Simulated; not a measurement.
## Run report: Cu, geometry relaxation (part 1 of 2)

System: Cu (I4/mmm, 1 atom in the cell).
Method: DFT PBEsol, scalar-relativistic, plane waves, PAW, no spin polarisation.

The structure derives from a Materials Project entry. It belongs to a series of runs on one base structure; here: relaxed again under DFT PBEsol, scalar-relativistic, plane waves, PAW. Figures and captions count atoms from 1; the log counts them from 0 in places.

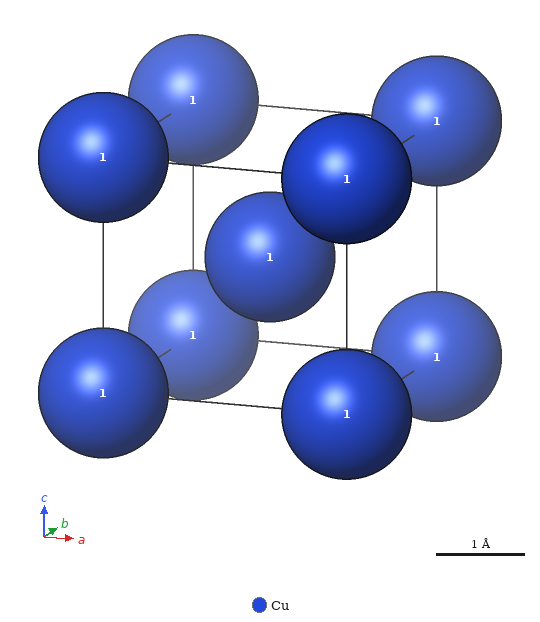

Fig. 1: The input geometry (spheres-only view of the cell 2 times as large as that of the calculation, set on its symmetry axes, seen slightly off an axis; atoms are numbered from 1 in the order of the input).

**Input**
```yaml
crystal:
  lattice:
    - [-1.4755302431, 1.4755302431, 1.3795566845]
    - [1.4755302431, -1.4755302431, 1.3795566845]
    - [1.4755302431, 1.4755302431, -1.3795566845]
  atoms:
    - { symbol: Cu, position: [0.0, 0.0, 0.0] }
basis:
  ecutwfc: 420
kpoints:
  mp_grid: { grid: [20, 20, 20] }
hamiltonian:
  xc: pbesol
scf:
  occupations: { method: gaussian, width: 0.1 }
output:
  forces: true
  stress: true
  eigenvalues: true
relax:
  adjacent_minimum: "off"
  f_tol: 0.005
  max_steps: 50
  cell: { stress_tol: 0.05 }
```

Run as:
```bash
dft run input.yaml --threads 1 --pin off --max-ram 2560MiB --backend cpu --events-out ev --progress --plain --runs-dir out
```

**Log**
```
Engine: dft, x86_64-unknown-linux-gnu
Pseudopotentials: kind: paw
Pseudopotential: Cu, paw, valence charge 19, recommended cutoff 420 eV (normal), Cu.paw
Functional definition: PBEsol
  exchange = pbesol_x
  correlation = pbesol_c
Crystal: 1 atoms, lattice volume = 12.014 Å³
Basis set: ecut = 420 eV, 225 PW (Γ), exchange–correlation on 36×36×36 points (8 copies of the dense FFT grid, shifted against one another)
Bands: 14, of which v1, the nominal top of the filled ones, is band 10 counted from 1 (9 counted from 0)
Symmetry: 16 space group operations
Space group: I4/mmm (ITA 139), of the structure as read, at distance tolerance 2.3e-5 Å
k-points: 641 of 8000
Non-local potential: Cu, projectors of the file, l = 0: 3, l = 1: 2, l = 2: 3, l = 3: 1
PAW form: soft (Blöchl's): semilocal exchange-correlation on the pseudo side does not see the compensation charge
PAW frozen core: Cu, regenerated for the run's functional, and the local potential with it (the file was generated under x = pbe(κ = 0.804, μ = 0.2195149727645171), c = pbe(β = 0.06672455060314922))
PAW one-centre angular grid: Cu, 590 points (default); XC on 64 Gauss nodes
Initial density: superposition of atomic densities (neutral atoms: chi_scale 0, normalization atom), corrected by the library's trained network
Initial wavefunctions: pseudopotential atomic-orbital guess
Functional: x = pbesol(κ = 0.804, μ = 0.12345679012345678), c = pbesol(β = 0.046)
SCF iter   1: F=—  HF=-6588.723153 eV  |F-HF|=—  |Δ(HF+E_count)|=         —  Δρ=2.18e-2  dr2=3.01e-2  ethr=1.77e-3  ⟨swp⟩=5.4  Hψ=44809  notcnv=0
preconditioner: auto → none  [metal: Δε(μ)=0.004 eV  Ē_g=16.889 eV  σ=0.100 eV  W_gap=0.02  n_scr=0 (ndim 8)  ℏωp=35.5 eV  f_vac=0.000  D(μ)=0.44/eV (n_scr^D=0)]
SCF iter   2: F=—  HF=-6588.716351 eV  |F-HF|=—  |Δ(HF+E_count)|=   6.80e-3  Δρ=8.27e-4  dr2=2.13e-5  ethr=1.59e-4  ⟨swp⟩=2.9  Hψ=19368  notcnv=0  defer=251
SCF iter   3: F=—  HF=-6588.716355 eV  |F-HF|=—  |Δ(HF+E_count)|=   4.47e-6  Δρ=1.03e-3  dr2=5.47e-5  ethr=1.12e-7  ⟨swp⟩=2.0  Hψ=14843  notcnv=0  defer=251
SCF iter   4: F=—  HF=-6588.716386 eV  |F-HF|=—  |Δ(HF+E_count)|=   3.01e-5  Δρ=1.06e-4  dr2=5.83e-7  ethr=1.12e-7  ⟨swp⟩=1.5  Hψ=10658  notcnv=0  defer=251
iter 5 did not close the SCF: its close was put off for the readings that it lacked (scf_convergence_deferred on its scf_iter line)
SCF iter   5: F=-6588.716386 eV  HF=-6588.716386 eV  |F-HF|=6.11e-10  |Δ(HF+E_count)|=   8.72e-8  Δρ=5.55e-6  dr2=1.84e-9  ethr=3.07e-9  ⟨swp⟩=1.6  Hψ=11133  notcnv=0  defer=251
SCF iter   6: F=-6588.716386 eV  HF=-6588.716386 eV  |F-HF|=1.82e-12  |Δ(HF+E_count)|=  9.50e-10  Δρ=2.97e-7  dr2=4.72e-12  ethr=9.71e-12  ⟨swp⟩=2.8  Hψ=30236  notcnv=0
SCF 1 converged in 6 iterations: F = -6588.716386 eV  dr2 = 4.72e-12
  greatest PAW one-centre occupation: 1.000 electrons in one spin orbital (limit 2), on the Cu atom at site 0 (counted from 0), in its partial waves of l = 0
relax step   1: F+E_penalty+E_count = -6588.71638550 eV  Δ(F+E_penalty+E_count) = +0.000e0 eV  max|allowed force component| = 0.000e0 eV/Å  Δτ_max = 0.0000 Å  P = -8.041 GPa  Ω = 12.014 Å³  (6 SCF iters, dr2 threshold 1.00e-7 eV, accepted)
Crystal: 1 atoms, lattice volume = 11.663 Å³
Initial density: handed on by an earlier stage of this run
Initial wavefunctions: those handed on with the density
iter 1 solved again at ethr=5.48e-5 eV; its pass at ethr=3.10e-3 eV (dr2=1.04e-2 eV) is discarded
SCF iter   1: F=—  HF=-6588.732305 eV  |F-HF|=—  |Δ(HF+E_count)|=         —  Δρ=1.18e-2  dr2=1.04e-2  ethr=5.48e-5  ⟨swp⟩=1.0  Hψ=58207  notcnv=0
preconditioner: auto → none  [metal: Δε(μ)=0.006 eV  Ē_g=17.278 eV  σ=0.100 eV  W_gap=0.04  n_scr=0 (ndim 8)  ℏωp=36.1 eV  f_vac=0.000  D(μ)=0.43/eV (n_scr^D=0)]
SCF iter   2: F=—  HF=-6588.730160 eV  |F-HF|=—  |Δ(HF+E_count)|=   2.14e-3  Δρ=8.90e-4  dr2=6.24e-5  ethr=5.48e-5  ⟨swp⟩=2.2  Hψ=12380  notcnv=0
SCF iter   3: F=—  HF=-6588.730069 eV  |F-HF|=—  |Δ(HF+E_count)|=   9.15e-5  Δρ=6.16e-4  dr2=3.68e-5  ethr=3.28e-7  ⟨swp⟩=2.2  Hψ=14394  notcnv=0
SCF iter   4: F=—  HF=-6588.730058 eV  |F-HF|=—  |Δ(HF+E_count)|=   1.08e-5  Δρ=6.80e-5  dr2=1.24e-7  ethr=1.94e-7  ⟨swp⟩=2.3  Hψ=12611  notcnv=0
iter 5 did not close the SCF: its close was put off for the readings that it lacked (scf_convergence_deferred on its scf_iter line)
SCF iter   5: F=-6588.730058 eV  HF=-6588.730058 eV  |F-HF|=5.46e-12  |Δ(HF+E_count)|=   4.36e-7  Δρ=1.35e-6  dr2=7.20e-11  ethr=6.51e-10  ⟨swp⟩=2.0  Hψ=15084  notcnv=0
SCF iter   6: F=-6588.730058 eV  HF=-6588.730058 eV  |F-HF|=9.09e-13  |Δ(HF+E_count)|=  1.36e-11  Δρ=1.36e-7  dr2=1.03e-12  ethr=1.00e-12  ⟨swp⟩=1.0  Hψ=26485  notcnv=0
SCF 2 converged in 6 iterations: F = -6588.730058 eV  dr2 = 1.03e-12
relax step   2: F+E_penalty+E_count = -6588.73005837 eV  Δ(F+E_penalty+E_count) = -1.367e-2 eV  max|allowed force component| = 0.000e0 eV/Å  Δτ_max = 0.0000 Å  P = -4.072 GPa  Ω = 11.663 Å³  energy of the carried Pulay correction = +2.410e-4 eV  (6 SCF iters, dr2 threshold 1.00e-7 eV, accepted)
Crystal: 1 atoms, lattice volume = 11.322 Å³
iter 1 solved again at ethr=5.21e-5 eV; its pass at ethr=3.10e-3 eV (dr2=9.91e-3 eV) is discarded
SCF iter   1: F=—  HF=-6588.736359 eV  |F-HF|=—  |Δ(HF+E_count)|=         —  Δρ=1.17e-2  dr2=9.92e-3  ethr=5.21e-5  ⟨swp⟩=1.0  Hψ=58361  notcnv=0
preconditioner: auto → none  [metal: Δε(μ)=0.013 eV  Ē_g=17.632 eV  σ=0.100 eV  W_gap=0.07  n_scr=0 (ndim 8)  ℏωp=36.6 eV  f_vac=0.000  D(μ)=0.42/eV (n_scr^D=0)]
SCF iter   2: F=—  HF=-6588.734289 eV  |F-HF|=—  |Δ(HF+E_count)|=   2.07e-3  Δρ=9.00e-4  dr2=5.55e-5  ethr=5.21e-5  ⟨swp⟩=2.2  Hψ=12518  notcnv=0
SCF iter   3: F=—  HF=-6588.734203 eV  |F-HF|=—  |Δ(HF+E_count)|=   8.64e-5  Δρ=6.07e-4  dr2=3.45e-5  ethr=2.92e-7  ⟨swp⟩=2.2  Hψ=14437  notcnv=0
SCF iter   4: F=—  HF=-6588.734193 eV  |F-HF|=—  |Δ(HF+E_count)|=   9.79e-6  Δρ=7.46e-5  dr2=1.41e-7  ethr=1.82e-7  ⟨swp⟩=2.4  Hψ=12219  notcnv=0
iter 5 did not close the SCF: its close was put off for the readings that it lacked (scf_convergence_deferred on its scf_iter line)
SCF iter   5: F=-6588.734193 eV  HF=-6588.734193 eV  |F-HF|=1.52e-10  |Δ(HF+E_count)|=   5.69e-7  Δρ=2.75e-6  dr2=2.48e-10  ethr=7.41e-10  ⟨swp⟩=2.0  Hψ=15084  notcnv=0
SCF iter   6: F=-6588.734193 eV  HF=-6588.734193 eV  |F-HF|=9.09e-13  |Δ(HF+E_count)|=  8.00e-11  Δρ=1.98e-7  dr2=2.73e-12  ethr=1.30e-12  ⟨swp⟩=1.1  Hψ=26137  notcnv=0
SCF 3 converged in 6 iterations: F = -6588.734193 eV  dr2 = 2.73e-12
relax step   3: F+E_penalty+E_count = -6588.73419336 eV  Δ(F+E_penalty+E_count) = -4.135e-3 eV  max|allowed force component| = 0.000e0 eV/Å  Δτ_max = 0.0000 Å  P = +0.547 GPa  Ω = 11.322 Å³  energy of the carried Pulay correction = +4.813e-4 eV  (6 SCF iters, dr2 threshold 1.00e-7 eV, accepted)
Crystal: 1 atoms, lattice volume = 11.361 Å³
iter 1 solved again at ethr=7.28e-7 eV; its pass at ethr=3.10e-3 eV (dr2=1.38e-4 eV) is discarded
SCF iter   1: F=—  HF=-6588.734261 eV  |F-HF|=—  |Δ(HF+E_count)|=         —  Δρ=1.36e-3  dr2=1.35e-4  ethr=7.28e-7  ⟨swp⟩=1.7  Hψ=52639  notcnv=0
preconditioner: auto → none  [metal: Δε(μ)=0.005 eV  Ē_g=17.669 eV  σ=0.100 eV  W_gap=0.03  n_scr=0 (ndim 8)  ℏωp=36.5 eV  f_vac=0.000  D(μ)=0.43/eV (n_scr^D=0)]
SCF iter   2: F=—  HF=-6588.734236 eV  |F-HF|=—  |Δ(HF+E_count)|=   2.50e-5  Δρ=1.07e-4  dr2=7.12e-7  ethr=7.11e-7  ⟨swp⟩=2.1  Hψ=12364  notcnv=0
SCF iter   3: F=—  HF=-6588.734231 eV  |F-HF|=—  |Δ(HF+E_count)|=   5.14e-6  Δρ=7.05e-5  dr2=4.71e-7  ethr=3.75e-9  ⟨swp⟩=2.0  Hψ=14578  notcnv=0
iter 4 did not close the SCF: its close was put off for the readings that it lacked (scf_convergence_deferred on its scf_iter line)
SCF iter   4: F=-6588.734231 eV  HF=-6588.734231 eV  |F-HF|=6.38e-9  |Δ(HF+E_count)|=   1.24e-7  Δρ=9.38e-6  dr2=2.24e-9  ethr=2.48e-9  ⟨swp⟩=2.3  Hψ=12049  notcnv=0
iter 5 did not close the SCF: its close was put off for the readings that it lacked (scf_convergence_deferred on its scf_iter line)
SCF iter   5: F=-6588.734231 eV  HF=-6588.734231 eV  |F-HF|=3.37e-11  |Δ(HF+E_count)|=   9.43e-9  Δρ=3.42e-7  dr2=1.05e-11  ethr=1.18e-11  ⟨swp⟩=2.0  Hψ=15083  notcnv=0
SCF iter   6: F=-6588.734231 eV  HF=-6588.734231 eV  |F-HF|=0.00e0  |Δ(HF+E_count)|=  1.82e-12  Δρ=3.11e-8  dr2=6.67e-14  ethr=1.00e-12  ⟨swp⟩=1.0  Hψ=20526  notcnv=0
SCF 4 converged in 6 iterations: F = -6588.734231 eV  dr2 = 6.67e-14
relax step   4: F+E_penalty+E_count = -6588.73423096 eV  Δ(F+E_penalty+E_count) = -3.760e-5 eV  max|allowed force component| = 0.000e0 eV/Å  Δτ_max = 0.0000 Å  P = -0.027 GPa  Ω = 11.361 Å³  energy of the carried Pulay correction = +4.536e-4 eV  (6 SCF iters, dr2 threshold 1.00e-7 eV, accepted)
Crystal: 1 atoms, lattice volume = 11.360 Å³
iter 1 solved again at ethr=1.50e-9 eV; its pass at ethr=3.10e-3 eV (dr2=2.86e-7 eV) is discarded
SCF iter   1: F=—  HF=-6588.734235 eV  |F-HF|=—  |Δ(HF+E_count)|=         —  Δρ=5.99e-5  dr2=2.24e-7  ethr=1.50e-9  ⟨swp⟩=2.1  Hψ=57055  notcnv=0
preconditioner: auto → none  [metal: Δε(μ)=0.006 eV  Ē_g=17.663 eV  σ=0.100 eV  W_gap=0.03  n_scr=0 (ndim 8)  ℏωp=36.5 eV  f_vac=0.000  D(μ)=0.43/eV (n_scr^D=0)]
iter 2 did not close the SCF: its close was put off for the readings that it lacked (scf_convergence_deferred on its scf_iter line)
SCF iter   2: F=-6588.734234 eV  HF=-6588.734234 eV  |F-HF|=5.08e-9  |Δ(HF+E_count)|=   3.29e-7  Δρ=1.45e-5  dr2=7.66e-9  ethr=1.18e-9  ⟨swp⟩=2.2  Hψ=12464  notcnv=0
iter 3 did not close the SCF: its close was put off for the readings that it lacked (scf_convergence_deferred on its scf_iter line)
SCF iter   3: F=-6588.734234 eV  HF=-6588.734234 eV  |F-HF|=8.03e-10  |Δ(HF+E_count)|=   3.26e-9  Δρ=5.95e-6  dr2=1.78e-9  ethr=4.03e-11  ⟨swp⟩=2.1  Hψ=12406  notcnv=0
iter 4 did not close the SCF: its close was put off for the readings that it lacked (scf_convergence_deferred on its scf_iter line)
SCF iter   4: F=-6588.734234 eV  HF=-6588.734234 eV  |F-HF|=1.46e-11  |Δ(HF+E_count)|=  1.97e-10  Δρ=6.88e-7  dr2=2.05e-11  ethr=9.38e-12  ⟨swp⟩=2.1  Hψ=12222  notcnv=0
iter 5 did not close the SCF: its close was put off for the readings that it lacked (scf_convergence_deferred on its scf_iter line)
SCF iter   5: F=-6588.734234 eV  HF=-6588.734234 eV  |F-HF|=0.00e0  |Δ(HF+E_count)|=  1.64e-11  Δρ=2.45e-8  dr2=1.84e-14  ethr=1.00e-12  ⟨swp⟩=1.0  Hψ=8974  notcnv=0
SCF iter   6: F=-6588.734234 eV  HF=-6588.734234 eV  |F-HF|=9.09e-13  |Δ(HF+E_count)|=  9.09e-13  Δρ=3.16e-9  dr2=2.31e-16  ethr=1.00e-12  ⟨swp⟩=1.3  Hψ=20743  notcnv=0
SCF 5 converged in 6 iterations: F = -6588.734234 eV  dr2 = 2.31e-16
relax step   5: F+E_penalty+E_count = -6588.73423448 eV  Δ(F+E_penalty+E_count) = -3.529e-6 eV  max|allowed force component| = 0.000e0 eV/Å  Δτ_max = 0.0000 Å  P = -0.008 GPa  Ω = 11.360 Å³  energy of the carried Pulay correction = +4.547e-4 eV  (6 SCF iters, dr2 threshold 9.50e-9 eV, accepted)
Crystal: 1 atoms, lattice volume = 11.357 Å³
iter 1 solved again at ethr=2.90e-8 eV; its pass at ethr=3.10e-3 eV (dr2=5.50e-6 eV) is discarded
SCF iter   1: F=—  HF=-6588.734246 eV  |F-HF|=—  |Δ(HF+E_count)|=         —  Δρ=2.47e-4  dr2=2.59e-6  ethr=2.90e-8  ⟨swp⟩=2.6  Hψ=59991  notcnv=0
preconditioner: auto → none  [metal: Δε(μ)=0.010 eV  Ē_g=17.661 eV  σ=0.100 eV  W_gap=0.06  n_scr=0 (ndim 8)  ℏωp=36.5 eV  f_vac=0.000  D(μ)=0.43/eV (n_scr^D=0)]
SCF iter   2: F=—  HF=-6588.734245 eV  |F-HF|=—  |Δ(HF+E_count)|=   9.59e-7  Δρ=9.72e-5  dr2=3.23e-7  ethr=1.36e-8  ⟨swp⟩=1.0  Hψ=9043  notcnv=0
SCF iter   3: F=—  HF=-6588.734245 eV  |F-HF|=—  |Δ(HF+E_count)|=   6.93e-8  Δρ=2.98e-5  dr2=5.13e-8  ethr=1.70e-9  ⟨swp⟩=2.2  Hψ=12727  notcnv=0
iter 4 did not close the SCF: its close was put off for the readings that it lacked (scf_convergence_deferred on its scf_iter line)
SCF iter   4: F=-6588.734245 eV  HF=-6588.734245 eV  |F-HF|=2.80e-10  |Δ(HF+E_count)|=   1.10e-8  Δρ=3.35e-6  dr2=4.90e-10  ethr=2.70e-10  ⟨swp⟩=2.3  Hψ=12647  notcnv=0
iter 5 did not close the SCF: its close was put off for the readings that it lacked (scf_convergence_deferred on its scf_iter line)
SCF iter   5: F=-6588.734245 eV  HF=-6588.734245 eV  |F-HF|=7.28e-12  |Δ(HF+E_count)|=  3.24e-10  Δρ=3.59e-7  dr2=5.82e-12  ethr=2.58e-12  ⟨swp⟩=2.3  Hψ=12412  notcnv=0
SCF iter   6: F=-6588.734245 eV  HF=-6588.734245 eV  |F-HF|=0.00e0  |Δ(HF+E_count)|=  1.82e-12  Δρ=2.65e-8  dr2=2.43e-14  ethr=1.00e-12  ⟨swp⟩=1.9  Hψ=23665  notcnv=0
SCF 6 converged in 6 iterations: F = -6588.734245 eV  dr2 = 2.43e-14
relax step   6: F+E_penalty+E_count = -6588.73424524 eV  Δ(F+E_penalty+E_count) = -1.075e-5 eV  max|allowed force component| = 0.000e0 eV/Å  Δτ_max = 0.0000 Å  P = +0.026 GPa  Ω = 11.357 Å³  energy of the carried Pulay correction = +4.578e-4 eV  (6 SCF iters, dr2 threshold 7.12e-9 eV, accepted)
Initial wavefunctions: pseudopotential atomic-orbital guess (no wavefunctions were taken with the density)
iter 1 solved again at ethr=2.16e-9 eV; its pass at ethr=3.10e-3 eV (dr2=4.11e-7 eV) is discarded
```

Time and hardware: the PBEsol cell relaxation behind this took 63 s on one thread of Intel Xeon Platinum 8259CL (Skylake/Cascade Lake), with a peak memory of 0.48 GiB. The host was shared, and the program was a development build.
